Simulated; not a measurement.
# Run report: LiHf₄O₈ (charge +1), single-point calculation

The run: single-point calculation of LiHf₄O₈ (defect cell, 13 atoms in the cell, total charge +1). Method and program: DFT PBEsol, scalar-relativistic, plane waves, PAW, PAW set soft_1, no spin polarisation.

The structure derives from an entry of the Crystallography Open Database. Figures and captions count atoms from 1; the log counts them from 0 in places.

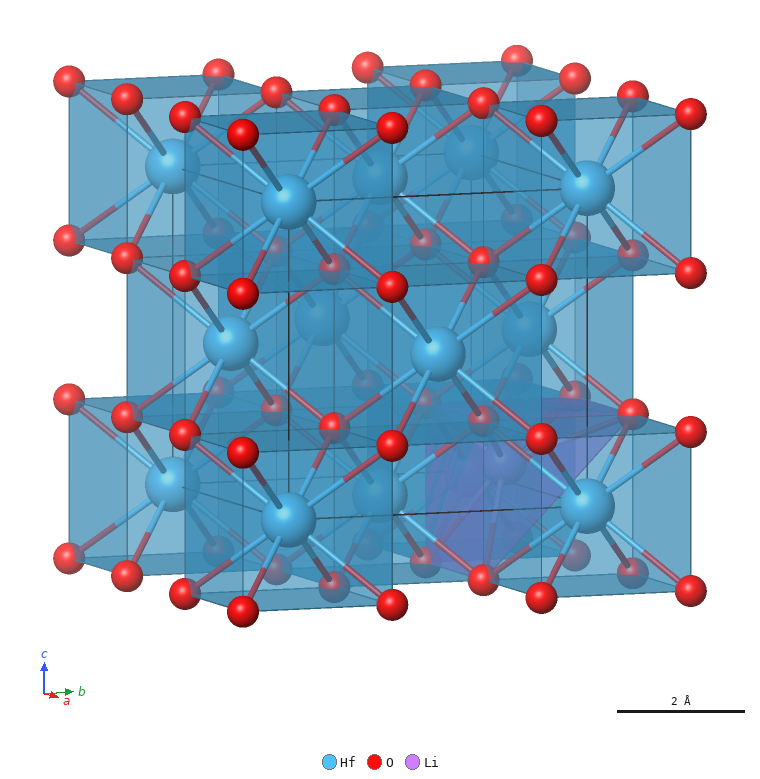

**Figure 1.** The structure (polyhedral view of the cell of the calculation, seen slightly off an axis; polyhedra are completed across the faces of the cell).

Input file:
```yaml
crystal:
  lattice:
    - [5.0445920069, 0.0, 0.0]
    - [0.0, -5.0445920069, 0.0]
    - [0.0, 0.0, -5.0445920069]
  atoms:
    - { symbol: Hf, position: [0.0, 1.0, 1.0] }
    - { symbol: Hf, position: [0.5, 0.5, 1.0] }
    - { symbol: Hf, position: [0.5, 1.0, 0.5] }
    - { symbol: Hf, position: [0.0, 0.5, 0.5] }
    - { symbol: O, position: [0.25, 0.25, 0.25] }
    - { symbol: O, position: [0.75, 0.75, 0.25] }
    - { symbol: O, position: [0.75, 0.25, 0.75] }
    - { symbol: O, position: [0.25, 0.75, 0.75] }
    - { symbol: O, position: [0.75, 0.75, 0.75] }
    - { symbol: O, position: [0.25, 0.25, 0.75] }
    - { symbol: O, position: [0.25, 0.75, 0.25] }
    - { symbol: O, position: [0.75, 0.25, 0.25] }
    - { symbol: Li, position: [1.4999857925, 0.9166808742, 1.0833475409] }
total_charge: 1
basis:
  ecutwfc: 420
kpoints:
  mp_grid: { grid: [4, 4, 4] }
hamiltonian:
  xc: pbesol
  pseudopotentials: { kind: paw, paw: { folder: soft_1 } }
scf:
  occupations: { method: gaussian, width: 0.05 }
output:
  forces: true
  stress: true
  eigenvalues: true
  write_density: true
  write_potential: true
  elf: true
  volumetric_format: npy
```

Launch command:
```bash
dft run input.yaml --threads 4 --pin off --max-ram 8192MiB --backend cpu --events-out ev --progress --plain --runs-dir out
```

Log:
```
Warning: at least one further symmetry operation maps every atom of the structure, as the run holds it, onto an atom to within 2.62e-5 (fractional), and is not used: no operation is sought that the atoms, as the run holds them, miss by more than 2.00e-5, twice crystal.symmetry.tolerance (1.0e-5). The run uses 1 unitary operations. The run imposes no operation that its atoms and lattice do not hold. Figures that only the operations left out would make equal are not made equal, and some can differ by far more than the structure misses those operations by: interpolated phonon frequencies and what the tetrahedron methods give by atom among them (crystal.symmetry.tolerance lists what is known). If the more symmetric structure is meant (of a frozen-density pass: in the run whose state it reads), write the positions to more decimals or symmetrise them. If the atoms are displaced on purpose, the operation is rightly left out
Warning: [file] the record states the generating functional pbe (its physics header spells it `PBE`), which answers neither for hamiltonian.xc's functional nor for the pbesol family's — results may be inconsistent (PPs are generated against a specific XC)
Warning: [file] the record states the generating functional pbe (its physics header spells it `PBE`), which answers neither for hamiltonian.xc's functional nor for the pbesol family's — results may be inconsistent (PPs are generated against a specific XC)
Warning: [file] the record states the generating functional pbe (its physics header spells it `PBE`), which answers neither for hamiltonian.xc's functional nor for the pbesol family's — results may be inconsistent (PPs are generated against a specific XC)
Engine: dft, aarch64-unknown-linux-gnu
Pseudopotentials: kind: paw
Pseudopotential: Hf, paw, valence charge 26, recommended cutoff 420 eV (normal), [file]
Pseudopotential: O, paw, valence charge 6, recommended cutoff 420 eV (normal), [file]
Pseudopotential: Li, paw, valence charge 3, recommended cutoff 420 eV (normal), [file]
Functional definition: PBEsol
  exchange = pbesol_x
  correlation = pbesol_c
Crystal: 13 atoms, lattice volume = 128.374 Å³
Basis set: ecut = 420 eV, 2517 PW (Γ), exchange–correlation on 72×72×72 points (8 copies of the dense FFT grid, shifted against one another)
Bands: 93, of which v1, the nominal top of the filled ones, is band 77 counted from 1 (76 counted from 0)
Symmetry: 1 space group operations
Space group: P1 (ITA 1), of the structure as read, at distance tolerance 5.0e-5 Å
k-points: 36 of 64 (time reversal used)
Non-local potential: Hf, projectors of the file, l = 0: 3, l = 1: 2, l = 2: 2, l = 3: 3
Non-local potential: O, projectors of the file, l = 0: 2, l = 1: 2, l = 2: 1
Non-local potential: Li, projectors of the file, l = 0: 3, l = 1: 2, l = 2: 1
PAW form: soft (Blöchl's): semilocal exchange-correlation on the pseudo side does not see the compensation charge
PAW frozen core: Hf, regenerated for the run's functional, and the local potential with it (the file was generated under x = pbe(κ = 0.804, μ = 0.2195149727645171), c = pbe(β = 0.06672455060314922))
PAW frozen core: O, regenerated for the run's functional, and the local potential with it (the file was generated under x = pbe(κ = 0.804, μ = 0.2195149727645171), c = pbe(β = 0.06672455060314922))
PAW one-centre angular grid: Hf, 590 points (default); XC on 64 Gauss nodes
PAW one-centre angular grid: O, 110 points (default); XC on 64 Gauss nodes
PAW one-centre angular grid: Li, 110 points (default); XC on 64 Gauss nodes
Initial density: superposition of atomic densities (chi_scale 0.1, normalization cell, long waves kept (reshape's long-wave potential 0.01 eV rms))
Initial wavefunctions: pseudopotential atomic-orbital guess
Functional: x = pbesol(κ = 0.804, μ = 0.12345679012345678), c = pbesol(β = 0.046)
SCF iter   1: F=—  HF=-67130.215174 eV  |F-HF|=—  |Δ(HF+E_count)|=         —  Δρ=1.39e-1  dr2=2.38e1  ethr=3.10e-3  ⟨swp⟩=6.0  Hψ=10978  notcnv=0  defer=37
preconditioner: auto → Resta (q_TF=auto, 2.812 Å⁻¹)  ε∞=4.9  [insulator: Δε(μ)=1.211 eV  Ē_g=19.919 eV  σ=0.050 eV  W_gap=1.00  n_scr=56 (ndim 8)  ℏωp=39.3 eV  f_vac=0.000  D(μ)=0.00/eV (n_scr^D=0)  ε∞_Penn≈4.9]
SCF iter   2: F=—  HF=-67123.612932 eV  |F-HF|=—  |Δ(HF+E_count)|=    6.60e0  Δρ=5.77e-2  dr2=4.21e0  ethr=3.10e-3  ⟨swp⟩=3.0  Hψ=7194  notcnv=0  defer=291
SCF iter   3: F=—  HF=-67121.956708 eV  |F-HF|=—  |Δ(HF+E_count)|=    1.66e0  Δρ=2.95e-2  dr2=1.24e0  ethr=2.73e-3  ⟨swp⟩=2.0  Hψ=5339  notcnv=0  defer=291
SCF iter   4: F=—  HF=-67121.652404 eV  |F-HF|=—  |Δ(HF+E_count)|=   3.04e-1  Δρ=1.13e-2  dr2=1.17e-1  ethr=8.05e-4  ⟨swp⟩=2.9  Hψ=6578  notcnv=0  defer=291
SCF iter   5: F=—  HF=-67121.720306 eV  |F-HF|=—  |Δ(HF+E_count)|=   6.79e-2  Δρ=5.48e-3  dr2=4.05e-2  ethr=7.63e-5  ⟨swp⟩=2.1  Hψ=5919  notcnv=0  defer=291
SCF iter   6: F=—  HF=-67121.696894 eV  |F-HF|=—  |Δ(HF+E_count)|=   2.34e-2  Δρ=1.39e-3  dr2=2.42e-3  ethr=2.63e-5  ⟨swp⟩=2.1  Hψ=6183  notcnv=0  defer=291
SCF iter   7: F=—  HF=-67121.699729 eV  |F-HF|=—  |Δ(HF+E_count)|=   2.83e-3  Δρ=7.70e-4  dr2=7.70e-4  ethr=1.57e-6  ⟨swp⟩=2.0  Hψ=5830  notcnv=0  defer=291
SCF iter   8: F=—  HF=-67121.700343 eV  |F-HF|=—  |Δ(HF+E_count)|=   6.14e-4  Δρ=6.23e-4  dr2=3.92e-4  ethr=5.00e-7  ⟨swp⟩=2.0  Hψ=5759  notcnv=0  defer=291
SCF iter   9: F=—  HF=-67121.700277 eV  |F-HF|=—  |Δ(HF+E_count)|=   6.66e-5  Δρ=1.15e-4  dr2=1.48e-5  ethr=2.55e-7  ⟨swp⟩=2.0  Hψ=5806  notcnv=0  defer=291
SCF iter  10: F=—  HF=-67121.699879 eV  |F-HF|=—  |Δ(HF+E_count)|=   3.98e-4  Δρ=5.62e-5  dr2=3.05e-6  ethr=9.58e-9  ⟨swp⟩=2.1  Hψ=5855  notcnv=0  defer=291
SCF iter  11: F=—  HF=-67121.699880 eV  |F-HF|=—  |Δ(HF+E_count)|=   9.71e-7  Δρ=1.69e-5  dr2=2.90e-7  ethr=1.98e-9  ⟨swp⟩=2.2  Hψ=5782  notcnv=0  defer=291
SCF iter  12: F=-67121.699880 eV  HF=-67121.699880 eV  |F-HF|=9.74e-9  |Δ(HF+E_count)|=   2.70e-7  Δρ=6.97e-6  dr2=4.87e-8  ethr=6.49e-11  ⟨swp⟩=19.9  Hψ=32838  notcnv=0
SCF 1 converged in 12 iterations: F = -67121.699880 eV  dr2 = 4.87e-8
  Residual-converged pass: ⟨swp⟩=1.1  Hψ=3494  notcnv=0  max |occ|·‖R‖ = 7.0e-9 eV (tolerance 1.0e-8 eV)  dr2=4.87e-8  dr2_onsite=1.96e-8  max |Δocc| = 0.0e0
  greatest PAW one-centre occupation: 1.001 electrons in one spin orbital (limit 2), on the Li atom at site 12 (counted from 0), in its partial waves of l = 0
```

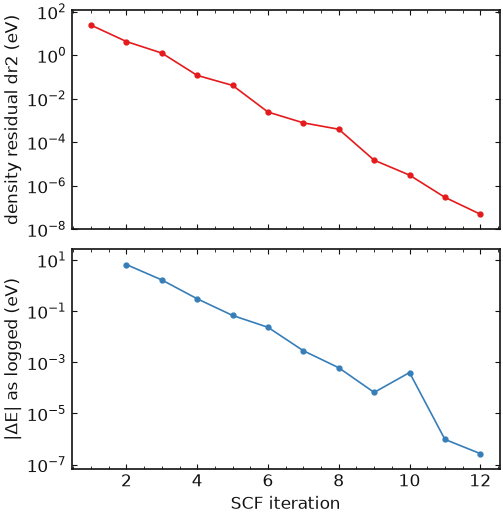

**Figure 2.** Convergence of the self-consistent field: density residual dr2 and size of the energy change against the SCF iteration. The residual falls at every step.

```
SCF converged after 12 iterations
Free energy (F): -67121.699880 eV
Harris-Foulkes:  -67121.699880 eV  (|F-HF|=9.74e-9)
Internal energy: -67121.699880 eV  (E = F + TS)
E sigma→0 (E₀):  -67121.699880 eV
Fermi energy:    16.967804 eV
--- Per-component energies (eV) ---
  E_band       = 67.338850
  E_kinetic    = 2979.715085
  E_local      = -27502.647678  (includes V_loc(G=0)·N_el)
  E_nonlocal   = 683.948379
  E_hartree    = 13137.039458
  E_xc         = -1626.840124
  E_vxc        = -1748.716438  (∫ρ·V_xc dr)
  E_paw        = -31590.289300  (= ΣΔE_a)
  E_vpaw       = -619.047512  (= ΣTr[D̂ρ^β])
  E_aug_tail   = 0.007123  (compensation charges beyond the density's cutoff)
  E_ewald      = -23207.919351
  E_core_change = 5.286528  (= ΣΔE_core)
  E_smearing   = -0.000000  (= −TS)
  E_closure    = 0.000000  (closes the sum)
  E_deformation_potential = 25.206982  (in the stress; not in F)
  Σ components = -67121.699880   (vs F -67121.699880, Δ=0.00e0)
--- Forces (eV/Å), atoms counted from 1 ---
  atom   1  Hf    -0.00058050    -0.90595990     0.90624214
  atom   2  Hf     0.00024131     4.05299483     1.35707674
  atom   3  Hf     0.00024141    -1.35701473    -4.05487251
  atom   4  Hf    -0.00010591     0.55851841    -0.55867770
  atom   5  O      0.43879648     0.49372110     0.33961220
  atom   6  O     -0.04439951    -0.01289711     0.01291600
  atom   7  O     -0.21873654     0.20933248    -0.20930814
  atom   8  O      0.43871691    -0.33959620    -0.49360232
  atom   9  O     -0.43867905    -0.33954395    -0.49351711
  atom  10  O      0.21874543     0.20935770    -0.20933336
  atom  11  O      0.04385363    -0.01251248     0.01253144
  atom  12  O     -0.43875868     0.49363589     0.33955996
  atom  13  Li     0.00066517    -3.05007453     3.05141077
  max |Σ_I F_I| component: 3.85e-5 eV/Å
--- Stress (GPa, compression-positive) ---
       13.294798      -0.000160       0.000159
       -0.000160      17.149980       1.892169
        0.000159       1.892169      17.153001
  P = ⅓ Tr σ = 15.8659 GPa (158.659 kbar)
--- Band table (eV; the first three rows and the last of 36) ---
  k-point 0: bands = ["-45.4650", "-45.4519", "-45.3961", "-45.3388", "-29.6957", "-14.5560", "-14.5379", "-14.4800", "-14.2169", "-14.1698", "-14.1029", "-14.0817", "-14.0454", "-14.0422", "-13.9457", "-13.9300", "-13.9269", "-3.4447", "-1.9249", "-1.7876", "-1.6206", "-1.1626", "-1.1207", "-1.1154", "-0.4366", "4.6558", "4.6573", "4.6686", "4.6800", "4.6805", "4.6848", "4.7051", "4.7109", "4.7164", "4.7228", "4.7289", "4.7382", "4.7395", "4.7408", "4.7572", "4.7573", "4.7641", "4.7646", "4.7655", "4.7658", "4.7828", "4.8167", "4.8191", "4.8213", "4.8308", "4.8495", "4.8499", "5.0068", "8.6455", "8.7546", "8.7587", "9.7080", "9.7158", "9.7882", "11.5579", "11.6007", "11.6683", "11.8926", "11.9082", "11.9328", "13.4797", "13.6995", "13.7173", "13.7209", "13.7497", "13.7999", "14.7378", "14.7422", "14.7576", "15.2552", "15.4334", "15.4455", "18.4902", "18.8334", "19.2228", "19.3469", "19.3658", "20.6762", "20.8200", "21.1123", "21.3637", "22.0916", "22.1132", "22.1599", "23.5647", "23.6533", "23.6657", "23.6704"]
  k-point 1: bands = ["-45.4629", "-45.4536", "-45.3961", "-45.3391", "-29.6963", "-14.5134", "-14.4823", "-14.4270", "-14.2310", "-14.1770", "-14.1510", "-14.0714", "-14.0566", "-14.0407", "-13.9878", "-13.9658", "-13.9533", "-3.1628", "-1.8605", "-1.7950", "-1.5072", "-1.4527", "-1.1835", "-1.1512", "-0.6265", "4.6568", "4.6616", "4.6727", "4.6774", "4.6808", "4.6853", "4.7093", "4.7120", "4.7150", "4.7247", "4.7321", "4.7377", "4.7393", "4.7421", "4.7516", "4.7581", "4.7610", "4.7621", "4.7656", "4.7663", "4.7891", "4.8107", "4.8115", "4.8162", "4.8290", "4.8419", "4.8475", "4.9445", "8.9921", "9.1089", "9.4183", "9.8910", "9.9080", "10.4318", "11.0773", "11.2274", "11.2523", "11.3446", "12.0209", "12.0426", "13.2412", "13.3695", "13.5755", "13.6385", "13.8049", "14.1208", "14.1322", "14.2968", "14.7791", "14.7861", "15.2151", "15.3457", "18.7984", "19.1429", "19.5577", "19.7049", "19.7549", "20.5347", "20.7169", "20.9807", "22.0369", "22.1956", "22.2877", "23.0752", "23.1704", "23.1724", "23.7220", "23.7404"]
  k-point 2: bands = ["-45.4587", "-45.4575", "-45.3961", "-45.3394", "-29.6968", "-14.4531", "-14.4074", "-14.3202", "-14.2618", "-14.2614", "-14.1876", "-14.1105", "-14.0378", "-14.0314", "-14.0041", "-14.0027", "-14.0008", "-2.5785", "-2.2734", "-1.7923", "-1.5711", "-1.3014", "-1.2448", "-1.1867", "-0.9115", "4.6592", "4.6661", "4.6745", "4.6796", "4.6799", "4.6824", "4.7067", "4.7140", "4.7174", "4.7296", "4.7368", "4.7371", "4.7398", "4.7433", "4.7434", "4.7581", "4.7581", "4.7594", "4.7681", "4.7684", "4.8030", "4.8048", "4.8095", "4.8111", "4.8273", "4.8372", "4.8453", "4.8728", "9.6346", "9.8368", "10.1645", "10.2256", "10.2827", "10.3804", "10.6833", "10.7017", "11.1393", "11.2527", "11.9272", "12.2977", "12.5597", "12.6208", "12.8418", "12.8725", "13.7348", "13.8772", "14.4669", "14.4734", "14.7884", "14.7941", "15.1036", "15.2428", "19.0041", "19.4340", "19.9996", "20.1397", "20.1845", "20.3463", "20.5787", "20.6306", "22.3635", "22.3742", "22.5939", "22.6577", "23.5323", "23.6727", "23.8081", "23.8809"]
  k-point 35: bands = ["-45.4582", "-45.4572", "-45.3965", "-45.3396", "-29.6990", "-14.6053", "-14.4251", "-14.4009", "-14.3941", "-14.2720", "-14.1069", "-13.9981", "-13.9894", "-13.9891", "-13.9848", "-13.9358", "-13.9275", "-2.3897", "-2.3596", "-2.1908", "-2.1262", "-1.0276", "-1.0162", "-1.0051", "-0.9990", "4.6518", "4.6597", "4.6714", "4.6755", "4.6779", "4.6971", "4.7079", "4.7191", "4.7198", "4.7288", "4.7323", "4.7338", "4.7384", "4.7548", "4.7568", "4.7592", "4.7624", "4.7694", "4.7719", "4.7724", "4.7757", "4.8098", "4.8185", "4.8215", "4.8335", "4.8490", "4.8497", "4.8567", "10.4393", "10.6158", "10.6190", "10.8143", "10.8387", "10.9105", "11.0131", "11.0164", "11.9860", "12.0605", "12.1566", "12.1929", "12.5891", "12.6896", "12.7045", "12.7106", "13.3132", "13.3208", "13.3800", "13.5241", "13.5266", "13.6009", "13.6083", "13.6181", "18.9495", "19.5029", "19.5418", "20.1097", "20.1385", "20.1621", "20.1823", "20.1844", "22.4115", "22.4503", "22.4825", "22.6600", "24.2849", "24.5611", "24.5673", "24.5740"]
```

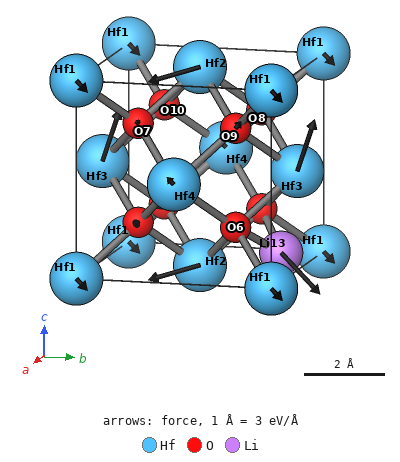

**Figure 3.** Forces on the atoms as black arrows (ball-and-stick view of the cell of the calculation, seen slightly off an axis; atoms are numbered from 1 in the order of the input); the smallest are left out. The largest act on Li13 (4.31 eV/Å); Hf2, Hf3 (4.28 eV/Å). The geometry is not a stationary point of this energy.

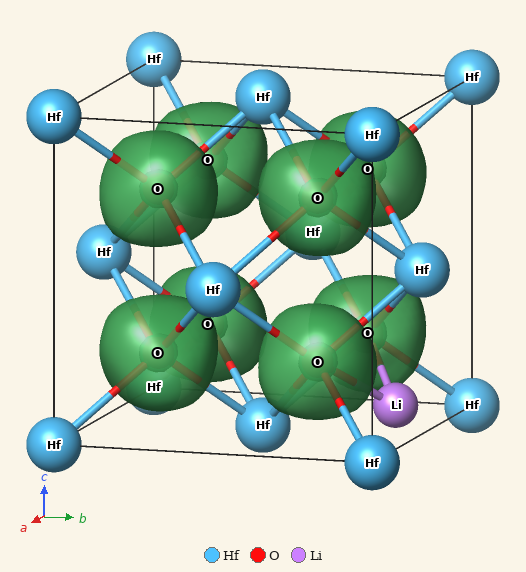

**Figure 4.** Isosurface of the electron localisation function at 0.6 (green), seen slightly off an axis. Core shells and regions of very low density are left out. Sticks mark near contacts. The outline is the calculation cell. Profiles from the grid: Li–O (1.73 Å): the ELF is about 0.60 at the midpoint. Hf–O (2.18 Å): the ELF peaks at about 0.85 in the valence shell of O, 0.6 Å from its nucleus, and drops to about 0.15 between the two atoms. In a PAW calculation such maps are meaningful between the atoms, not at the nuclei.

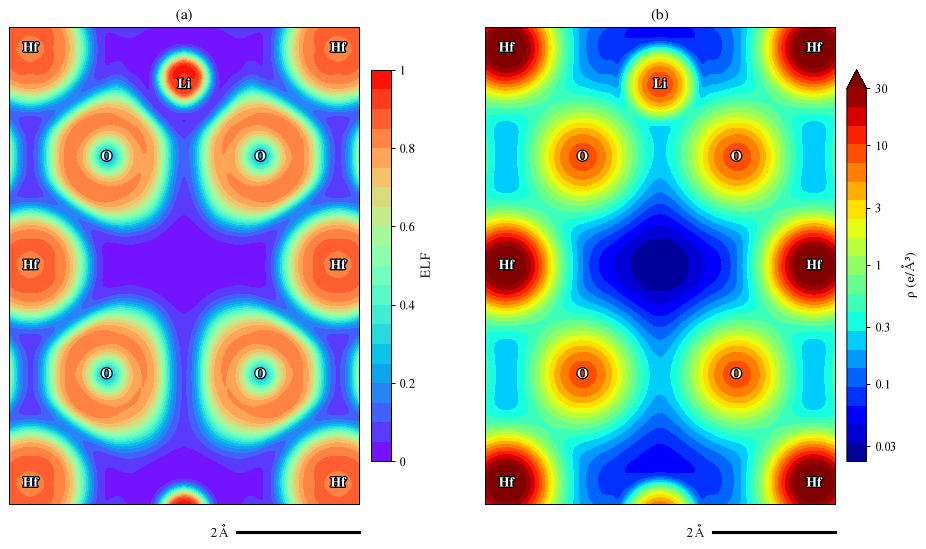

**Figure 5.** (a) electron localisation function; (b) valence charge density (pseudo) on the (011) plane of the calculation cell. The section cuts through Hf, O and Li sites. Li–O (1.73 Å): the density is about 0.68 e/Å³ at the midpoint; the ELF is about 0.60 at the midpoint. Hf–O (2.18 Å): ρ is about 0.56 e/Å³ halfway; the ELF peaks at about 0.85 in the valence shell of O, 0.6 Å from its nucleus, and drops to about 0.20 between the two atoms. Away from the nuclei the density in this plane falls to 0.02 e/Å³ at its lowest. The strong features right at Hf and Li lie inside the PAW spheres (semicore, d or f shells) and say nothing about bonding.

Summary:

| quantity | value |
| --- | --- |
| outcome | converged |
| electrons treated | 154 |
| free energy | −67121.6999 eV |
| Fermi energy | 16.968 eV |
| gap on the k-point mesh | 3.04 eV |
| pressure | 15.87 GPa |
| largest force (length of the vector) | 4.314 eV/Å |
| hardware | 4 threads of Arm Neoverse V1, 24 GiB of memory available, shared host |
| wall time | 24 s (CPU time 94 s) |
| peak memory | 0.71 GiB |

Notes on the run: the PAW datasets were made with another functional. Spin–orbit coupling is left out, which matters for Hf.
